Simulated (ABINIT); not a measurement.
## Quasiparticle gap of Te2W (P6_3/mmc) in ABINIT

Wanted: ground state, empty states, screening and self-energy for Te2W (P6_3/mmc).

Main program and level: ABINIT 10.8.3; PBEsol and many-body steps on it, plane waves.

## (1) The starting structure

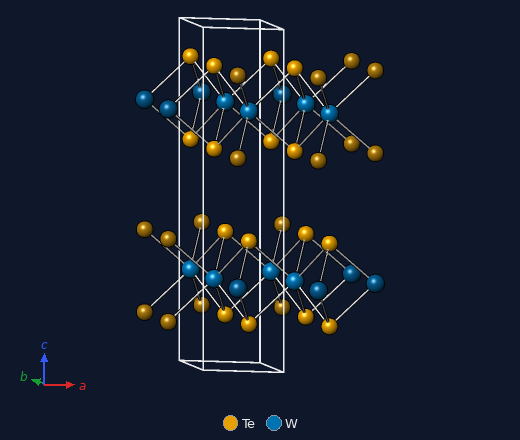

The cell as given, slightly off an axis (tellurium orange, tungsten blue). 2×2×1 cells are drawn. Some periodic images of atoms are drawn too.

The cell and positions are those that the Materials Project relaxed with its own functionals (PBE, PBE+U or r2SCAN), kept fixed. Spin-orbit coupling is left out unless a step names it.

## (2) Ground state

This step: ABINIT 10.8.3; DFT, PBEsol, plane waves, norm-conserving pseudopotentials.

The ground-state density comes first.

Contents of run.abi:

```
acell 3*1.0 Angstrom
rprim 
  3.561546647824 -0.000000000006 0.000000000000
  -1.780773323907 3.084389873782 0.000000000000
  0.000000000000 0.000000000000 14.847225700000
ntypat 2
znucl 52 74
natom 6
typat 1 1 1 1 2 2
xred 
  0.333333333333 0.666666666667 0.870815100000
  0.666666666667 0.333333333333 0.129184900000
  0.666666666667 0.333333333333 0.370815100000
  0.333333333333 0.666666666667 0.629184900000
  0.333333333333 0.666666666667 0.250000000000
  0.666666666667 0.333333333333 0.750000000000
pp_dirpath "pseudos"
pseudos "Te.upf, W.upf"
ecut 58
ngkpt 6 6 1
nshiftk 1
shiftk 0 0 0
kptopt 1
chksymbreak 0
nband 69
occopt 1
tolvrs 1e-08
nstep 60
prtwf 0
optforces 0
optstress 0
indata_prefix "in"
outdata_prefix "out"
tmpdata_prefix "tmp"
```

On the command line:

```
$ OMP_NUM_THREADS=1 mpirun -n 4 abinit run.abi > log
```

Numbers of over 12 decimals in the logs are rounded to 6 here.

Output:

```text
.Version 10.8.3 of ABINIT. v10.8.2 released Aug 2026.

 Symmetries : space group P6_3/m m c (#194); Bravais hP (primitive hexag.)
================================================================================
 Values of the parameters that define the memory need of the present run
     intxc =       0    ionmov =       0      iscf =       7    lmnmax =       8
     lnmax =       8     mgfft =     200  mpssoang =       4    mqgrid =    9619
     natom =       6  nloc_mem =       1    nspden =       1   nspinor =       1
    nsppol =       1      nsym =      24    n1xccc =    2501    ntypat =       2
    occopt =       1   xclevel =       2
-    mband =          69        mffmem =           1         mkmem =           2
       mpw =       23266          nfft =      460800          nkpt =           7
================================================================================
  Rough estimation (10% accuracy) of disk space for files :
================================================================================

--------------------------------------------------------------------------------
------------- Echo of variables that govern the present computation ------------
--------------------------------------------------------------------------------
 -outvars: echo values of preprocessed input variables --------
            acell      1.8897261259E+00  1.8897261259E+00  1.8897261259E+00 Bohr

      chksymbreak           0
             ecut      5.80000000E+01 Hartree
-          fftalg         312

              ixc     -116133
              kpt      0.00000000E+00  0.00000000E+00  0.00000000E+00
                       1.66666667E-01  0.00000000E+00  0.00000000E+00
                       3.33333333E-01  0.00000000E+00  0.00000000E+00
                       5.00000000E-01  0.00000000E+00  0.00000000E+00
                       1.66666667E-01  1.66666667E-01  0.00000000E+00
                       3.33333333E-01  1.66666667E-01  0.00000000E+00
                       3.33333333E-01  3.33333333E-01  0.00000000E+00
         kptrlatt        6    0    0      0    6    0      0    0    1
          kptrlen      2.80571903E+01
P           mkmem           2
            natom           6
            nband          69
            ngfft          48      48     200
             nkpt           7
            nstep          60
             nsym          24
           ntypat           2
              occ      2.000000  2.000000  2.000000  2.000000  2.000000  2.000000
                       2.000000  2.000000  2.000000  2.000000  2.000000  2.000000
                       2.000000  2.000000  2.000000  2.000000  2.000000  2.000000
                       2.000000  2.000000  2.000000  2.000000  2.000000  2.000000
                       2.000000  2.000000  2.000000  2.000000  2.000000  2.000000
                       2.000000  2.000000  2.000000  2.000000  2.000000  2.000000
                       2.000000  2.000000  2.000000  2.000000  2.000000  2.000000
                       2.000000  2.000000  2.000000  2.000000  2.000000  2.000000
                       2.000000  2.000000  2.000000  2.000000  2.000000  2.000000
                       2.000000  2.000000  2.000000  2.000000  2.000000  2.000000
                       2.000000  2.000000  0.000000  0.000000  0.000000  0.000000
                       0.000000  0.000000  0.000000
        optforces           0
        optstress           0
            prtwf           0
            rprim      3.5615466478E+00 -6.0000000000E-12  0.0000000000E+00
                      -1.7807733239E+00  3.0843898738E+00  0.0000000000E+00
                       0.0000000000E+00  0.0000000000E+00  1.4847225700E+01
          spgroup         194

           tolvrs      1.00000000E-08

             xred      3.3333333333E-01  6.6666666667E-01  8.7081510000E-01
                       6.6666666667E-01  3.3333333333E-01  1.2918490000E-01
[...]
znucl       52.00000   74.00000

================================================================================

 chkinp: Checking input parameters for consistency.

================================================================================
== DATASET  1 ==================================================================
-   mpi_nproc: 4, omp_nthreads: 1 (-1 if OMP is not activated)

--- !DatasetInfo
iteration_state: {dtset: 1, }
dimensions: {natom: 6, nkpt: 7, mband: 69, nsppol: 1, nspinor: 1, nspden: 1, mpw: 23266, }
cutoff_energies: {ecut:  58.0, pawecutdg:  -1.0, }
electrons: {nelect:   1.24000000E+02, charge:   0.00000000E+00, occopt:   1.00000000E+00, tsmear:   1.00000000E-02, }

 Real(R)+Recip(G) space primitive vectors, cartesian coordinates (Bohr,Bohr^-1):
 R(1)=  6.7303477  0.0000000  0.0000000  G(1)=  0.1485807  0.0857831  0.0000000
 R(2)= -3.3651739  5.8286521  0.0000000  G(2)=  0.0000000  0.1715663  0.0000000
 R(3)=  0.0000000  0.0000000 28.0571903  G(3)=  0.0000000  0.0000000  0.0356415
 Unit cell volume ucvol=  1.1006515E+03 bohr^3
 Angles (23,13,12)=  9.00000000E+01  9.00000000E+01  1.20000000E+02 degrees

 getcut: wavevector=  0.0000  0.0000  0.0000  ngfft=  48  48 200
         ecut(hartree)=     58.000   => boxcut(ratio)=   2.07925

--- Pseudopotential description ------------------------------------------------
- Te Generated using ONCVPSP code by D. R. Hamann
[...]
--- l  ekb(1:nproj) -->
[...]
pspatm: atomic psp has been read  and splines computed

- W Generated using ONCVPSP code by D. R. Hamann
- 74.00000  14.00000  180301                  znucl, zion, pspdat
12 -116133 3 -1 1396                          pspcod,pspxc,lmax,lloc,mmax
     nproj     2     2     2     2
  pspatm : epsatm=   11.51367016
         --- l  ekb(1:nproj) -->
[...]
pspatm: atomic psp has been read  and splines computed

   1.73774247E+04                                ecore*ucvol(ha*bohr**3)
--------------------------------------------------------------------------------

_setup2: Arith. and geom. avg. npw (full set) are   23220.861   23220.833

================================================================================

--- !BeginCycle
iteration_state: {dtset: 1, }
solver: {iscf: 7, nstep: 60, nline: 4, wfoptalg: 0, }
tolerances: {tolvrs: 1.00E-08, }

     iter   Etot(hartree)      deltaE(h)  residm     vres2
 ETOT  1  -1272.4112376071    -1.272E+03 1.494E+00 1.409E+03
 ETOT  2  -1275.3379421470    -2.927E+00 1.096E-01 9.822E+02
 ETOT  3  -1275.3602440239    -2.230E-02 8.900E-02 4.931E+01
 ETOT  4  -1275.3583507240     1.893E-03 1.603E-02 2.048E+02
 ETOT  5  -1275.3627241834    -4.373E-03 5.439E-03 2.187E+00
 ETOT  6  -1275.3628513463    -1.272E-04 2.309E-03 2.161E-01
 ETOT  7  -1275.3628593328    -7.987E-06 8.278E-04 5.433E-03
 ETOT  8  -1275.3628594766    -1.438E-07 1.164E-03 6.539E-04
 ETOT  9  -1275.3628594974    -2.083E-08 5.889E-04 3.865E-06
 ETOT 10  -1275.3628594976    -2.169E-10 7.215E-04 4.302E-07
 ETOT 11  -1275.3628594978    -1.958E-10 5.346E-04 7.182E-08
 ETOT 12  -1275.3628594979    -3.365E-11 4.370E-04 6.268E-09

 At SCF step   12       vres2   =  6.27E-09 < tolvrs=  1.00E-08 =>converged.

--- !ResultsGS
iteration_state: {dtset: 1, }
comment   : Summary of ground state results
lattice_vectors:
- [  6.7303477,  -0.0000000,   0.0000000, ]
- [ -3.3651739,   5.8286521,   0.0000000, ]
- [  0.0000000,   0.0000000,  28.0571903, ]
lattice_lengths: [   6.73035,    6.73035,   28.05719, ]
lattice_angles: [ 90.000,  90.000, 120.000, ] # degrees, (23, 13, 12)
lattice_volume:   1.1006515E+03
convergence: {deltae: -3.365E-11, res2:  6.268E-09, residm:  4.370E-04, diffor:  0.000E+00, }
etotal    :  -1.27536286E+03
entropy   :   0.00000000E+00
fermie    :   3.34608791E-01
cartesian_stress_tensor: null
pressure_GPa: null
xred      :
- [  3.3333E-01,   6.6667E-01,   8.7082E-01, Te]
- [  6.6667E-01,   3.3333E-01,   1.2918E-01, Te]
- [  6.6667E-01,   3.3333E-01,   3.7082E-01, Te]
- [  3.3333E-01,   6.6667E-01,   6.2918E-01, Te]
- [  3.3333E-01,   6.6667E-01,   2.5000E-01,  W]
- [  6.6667E-01,   3.3333E-01,   7.5000E-01,  W]
cartesian_forces: null
force_length_stats: {min: null, max: null, mean: null, }

 Integrated electronic density in atomic spheres:
 ------------------------------------------------
 Atom  Sphere_radius  Integrated_density
[...]
================================================================================

 ----iterations are completed or convergence reached----

 Mean square residual over all n,k,spin=   22.968E-07; max=  43.699E-05
 reduced coordinates (array xred) for    6 atoms
[...]
0.666666666667      0.333333333333      0.129184900000
       0.666666666667      0.333333333333      0.370815100000
       0.333333333333      0.666666666667      0.629184900000
       0.333333333333      0.666666666667      0.250000000000
       0.666666666667      0.333333333333      0.750000000000
 rms dE/dt=  0.0000E+00; max dE/dt=  0.0000E+00; dE/dt below (all hartree)
    1       0.000000000000      0.000000000000      0.000000000000
    2       0.000000000000      0.000000000000      0.000000000000
    3       0.000000000000      0.000000000000      0.000000000000
    4       0.000000000000      0.000000000000      0.000000000000
    5       0.000000000000      0.000000000000      0.000000000000
    6       0.000000000000      0.000000000000      0.000000000000

 cartesian coordinates (angstrom) at end:
    1      3.33e-12     2.056260    12.929188
    2      1.780773     1.028130     1.918037
    3      1.780773     1.028130     5.505575
    4      3.33e-12     2.056260     9.341650
    5      3.33e-12     2.056260     3.711806
    6      1.780773     1.028130    11.135419
 length scales=  1.889726125908  1.889726125908  1.889726125908 bohr
              =  1.000000000000  1.000000000000  1.000000000000 angstroms
 prteigrs : about to open file out_EIG
 Fermi (or HOMO) energy (hartree) =   0.33461   Average Vxc (hartree)=  -0.39700
 Eigenvalues (hartree) for nkpt=   7  k points:
 kpt#   1, nband= 69, wtk=  0.02778, kpt=  0.0000  0.0000  0.0000 (reduced coord)
  -5.51115   -5.51115   -5.51115   -5.51115   -3.67792   -3.67792   -3.67792   -3.67792
  -3.67792   -3.67792   -3.67792   -3.67792   -3.67575   -3.67575   -3.67575   -3.67574
  -2.38503   -2.38503   -1.06929   -1.06929   -1.06872   -1.06872   -1.06872   -1.06872
  -1.01039   -1.01039   -1.01039   -1.01039   -1.00996   -1.00996   -1.00996   -1.00996
  -1.00841   -1.00841   -1.00840   -1.00840   -1.00812   -1.00811   -1.00798   -1.00798
  -1.00797   -1.00797   -1.00775   -1.00773   -0.14927   -0.14500   -0.10646   -0.09844
   0.11312    0.14019    0.23166    0.26274    0.26274    0.26299    0.26299    0.29685
   0.29685    0.29749    0.29749    0.30019    0.30341    0.33169    0.44330    0.44335
   0.44506    0.44693    0.45272    0.45537    0.45700
 prteigrs : prtvol=0 or 1, do not print more k-points.

--- !EnergyTerms
iteration_state     : {dtset: 1, }
comment             : Components of total free energy in Hartree
kinetic             :  4.18891148143223E+02
hartree             :  4.43990085664170E+02
xc                  : -1.79465418253632E+02
Ewald energy        : -6.18127694603474E+02
psp_core            :  1.57883082141532E+01
local_psp           : -1.32007145633592E+03
non_local_psp       : -3.63678323263763E+01
total_energy        : -1.27536285949786E+03
total_energy_eV     : -3.47043913735750E+04
band_energy         : -1.89187832363169E+02

== END DATASET(S) ==============================================================
================================================================================

 -outvars: echo values of variables after computation  --------
           etotal     -1.2753628595E+03
            nband          69
             nkpt           7
          spgroup         194
 [... the other variables as echoed above ...]

 Calculation completed.
```

The job ended after 3.6 min (4 MPI ranks of Arm Neoverse V1, shared host; peak memory 0.9 GiB).

Numbers from this step:

```
total energy               : -34704.3914 eV
gap                        : 0.9402 eV
k of the valence top       : 0.3333, 0.3333, 0
k of the conduction bottom : 0.3333, 0.3333, 0
least direct gap           : 0.9402 eV
```

The gap is direct, at (0.333, 0.333, 0.000).

## (3) Empty states on the mesh, 3×3×1 mesh, 169 bands

The sums over transitions need many empty states on a uniform mesh; this step solves for them.

Edit run.abi of step 2 so:

```diff
@@ -19,3 +19,3 @@
 ecut 58
-ngkpt 6 6 1
+ngkpt 3 3 1
 nshiftk 1
@@ -24,9 +24,10 @@
 chksymbreak 0
-nband 69
-occopt 1
-tolvrs 1e-08
+iscf -2
+irdden 1
+istwfk *1
+nband 169
+nbdbuf 14
+tolwfr 1e-09
 nstep 60
-prtwf 0
-optforces 0
-optstress 0
+prtvol 0
 indata_prefix "in"
```

On the command line:

```
$ OMP_NUM_THREADS=1 mpirun -n 3 abinit run.abi > log
```

Output:

```text
.Version 10.8.3 of ABINIT. v10.8.2 released Aug 2026.

 Symmetries : space group P6_3/m m c (#194); Bravais hP (primitive hexag.)
[... echo of the input left out ...]
== DATASET  1 ==================================================================
-   mpi_nproc: 3, omp_nthreads: 1 (-1 if OMP is not activated)

--- !DatasetInfo
iteration_state: {dtset: 1, }
dimensions: {natom: 6, nkpt: 3, mband: 169, nsppol: 1, nspinor: 1, nspden: 1, mpw: 23257, }
cutoff_energies: {ecut:  58.0, pawecutdg:  -1.0, }
electrons: {nelect:   1.24000000E+02, charge:   0.00000000E+00, occopt:   1.00000000E+00, tsmear:   1.00000000E-02, }

 Real(R)+Recip(G) space primitive vectors, cartesian coordinates (Bohr,Bohr^-1):
 R(1)=  6.7303477  0.0000000  0.0000000  G(1)=  0.1485807  0.0857831  0.0000000
 R(2)= -3.3651739  5.8286521  0.0000000  G(2)=  0.0000000  0.1715663  0.0000000
 R(3)=  0.0000000  0.0000000 28.0571903  G(3)=  0.0000000  0.0000000  0.0356415
 Unit cell volume ucvol=  1.1006515E+03 bohr^3
 Angles (23,13,12)=  9.00000000E+01  9.00000000E+01  1.20000000E+02 degrees

 getcut: wavevector=  0.0000  0.0000  0.0000  ngfft=  48  48 200
         ecut(hartree)=     58.000   => boxcut(ratio)=   2.07925

--- Pseudopotential description ------------------------------------------------
- Te Generated using ONCVPSP code by D. R. Hamann
- 52.00000  24.00000  180301                  znucl, zion, pspdat
12 -116133 2 -1 1294                          pspcod,pspxc,lmax,lloc,mmax
     nproj     2     2     2     0
  pspatm : epsatm=   29.27829527
         --- l  ekb(1:nproj) -->
             0    9.086340   -0.385570
             1    3.231188   -0.744273
             2   -3.392387   -0.991519
 pspatm: atomic psp has been read  and splines computed

- W Generated using ONCVPSP code by D. R. Hamann
- 74.00000  14.00000  180301                  znucl, zion, pspdat
12 -116133 3 -1 1396                          pspcod,pspxc,lmax,lloc,mmax
     nproj     2     2     2     2
  pspatm : epsatm=   11.51367016
         --- l  ekb(1:nproj) -->
[...]
pspatm: atomic psp has been read  and splines computed

--------------------------------------------------------------------------------

================================================================================
 prteigrs : about to open file out_EIG
 Non-SCF case, kpt    1 (  0.00000  0.00000  0.00000), residuals and eigenvalues=
  5.08E-10  6.03E-10  5.24E-10  4.80E-10  6.29E-10  4.29E-10  2.36E-10  1.89E-10
  2.60E-10  5.60E-10  1.59E-10  1.67E-10  2.62E-10  1.46E-10  1.40E-10  2.54E-10
  4.12E-10  9.64E-10  5.36E-10  5.18E-10  3.38E-10  5.80E-10  1.45E-10  5.01E-10
[...]
4.66E-04
 -5.5111E+00 -5.5111E+00 -5.5111E+00 -5.5111E+00 -3.6779E+00 -3.6779E+00
 -3.6779E+00 -3.6779E+00 -3.6779E+00 -3.6779E+00 -3.6779E+00 -3.6779E+00
 -3.6757E+00 -3.6757E+00 -3.6757E+00 -3.6757E+00 -2.3850E+00 -2.3850E+00
[...]
1.6255E+00  1.6260E+00  1.6260E+00  1.6388E+00  1.6441E+00  1.6441E+00
  1.6905E+00  1.6905E+00  1.6927E+00  1.6927E+00  1.7119E+00  1.7349E+00
  1.7537E+00
 prteigrs : prtvol=0 or 1, do not print more k-points.

--- !ResultsGS
iteration_state: {dtset: 1, }
comment   : Summary of ground state results
lattice_vectors:
- [  6.7303477,  -0.0000000,   0.0000000, ]
- [ -3.3651739,   5.8286521,   0.0000000, ]
- [  0.0000000,   0.0000000,  28.0571903, ]
lattice_lengths: [   6.73035,    6.73035,   28.05719, ]
lattice_angles: [ 90.000,  90.000, 120.000, ] # degrees, (23, 13, 12)
lattice_volume:   1.1006515E+03
convergence: {deltae:  0.000E+00, res2:  0.000E+00, residm:  9.984E-10, diffor:  0.000E+00, }
etotal    :  -1.27536286E+03
entropy   :   0.00000000E+00
fermie    :   3.34608791E-01
cartesian_stress_tensor: null
pressure_GPa: null
xred      :
- [  3.3333E-01,   6.6667E-01,   8.7082E-01, Te]
- [  6.6667E-01,   3.3333E-01,   1.2918E-01, Te]
- [  6.6667E-01,   3.3333E-01,   3.7082E-01, Te]
- [  3.3333E-01,   6.6667E-01,   6.2918E-01, Te]
- [  3.3333E-01,   6.6667E-01,   2.5000E-01,  W]
- [  6.6667E-01,   3.3333E-01,   7.5000E-01,  W]
cartesian_forces: null
force_length_stats: {min: null, max: null, mean: null, }

 Integrated electronic density in atomic spheres:
 ------------------------------------------------
 Atom  Sphere_radius  Integrated_density
[...]
================================================================================

 ----iterations are completed or convergence reached----

 Mean square residual over all n,k,spin=   43.828E-11; max=  99.840E-11
 reduced coordinates (array xred) for    6 atoms
[...]
0.333333333333      0.666666666667      0.250000000000
       0.666666666667      0.333333333333      0.750000000000

 cartesian coordinates (angstrom) at end:
    1      3.33e-12     2.056260    12.929188
    2      1.780773     1.028130     1.918037
    3      1.780773     1.028130     5.505575
    4      3.33e-12     2.056260     9.341650
    5      3.33e-12     2.056260     3.711806
    6      1.780773     1.028130    11.135419
 length scales=  1.889726125908  1.889726125908  1.889726125908 bohr
              =  1.000000000000  1.000000000000  1.000000000000 angstroms
 prteigrs : about to open file out_EIG
 Eigenvalues (hartree) for nkpt=   3  k points:
 kpt#   1, nband=169, wtk=  0.11111, kpt=  0.0000  0.0000  0.0000 (reduced coord)
[...]
1.60046    1.60369    1.61524    1.62549    1.62549    1.62599    1.62599    1.63877
   1.64410    1.64410    1.69045    1.69045    1.69265    1.69266    1.71190    1.73495
   1.75372
 prteigrs : prtvol=0 or 1, do not print more k-points.

== END DATASET(S) ==============================================================
================================================================================

 -outvars: echo values of variables after computation  --------
            nband         169
             nkpt           3
          spgroup         194
 [... the other variables as echoed above ...]

 Calculation completed.
```

It took 3.3 min on 3 MPI ranks; peak memory 0.59 GiB.

Numbers from this step:

* gap: 0.9402 eV
* k of the valence top: 0.3333, 0.3333, 0
* k of the conduction bottom: 0.3333, 0.3333, 0
* least direct gap: 0.9402 eV
* k points computed: 3
* lowest point of the top converged band, above the valence top: 32.19 eV

On this mesh the gap is 0.940 eV.

(Part 1 of 2 ends here.)

[Paths, hosts, dates, memory and timing lines, banners, echoed tables and standing remarks are left out of the program output.]

[Logs are printed without paths, hosts, clocks, repeated set-up lines and the standing remarks that a program may print on its own settings, such as how far it seeks lower states.]

[Runs of the session that timed out or met a known fault of the program may be left out.]

[Hosts, paths, dates, database ids (printed as entryN), source tags and the programs' standing remarks are cut or masked in the printed files.]

[G0W0 gaps are taken among the corrected bands and points alone; a level outside them can change the order at an edge.]

[Where the unnamed code stands beside ABINIT at settings called matched, ABINIT's density can come from a denser mesh and the files from another edition; pairs whose starting gaps differed by over 0.03 eV were left out, so agreement reads better than it is.]
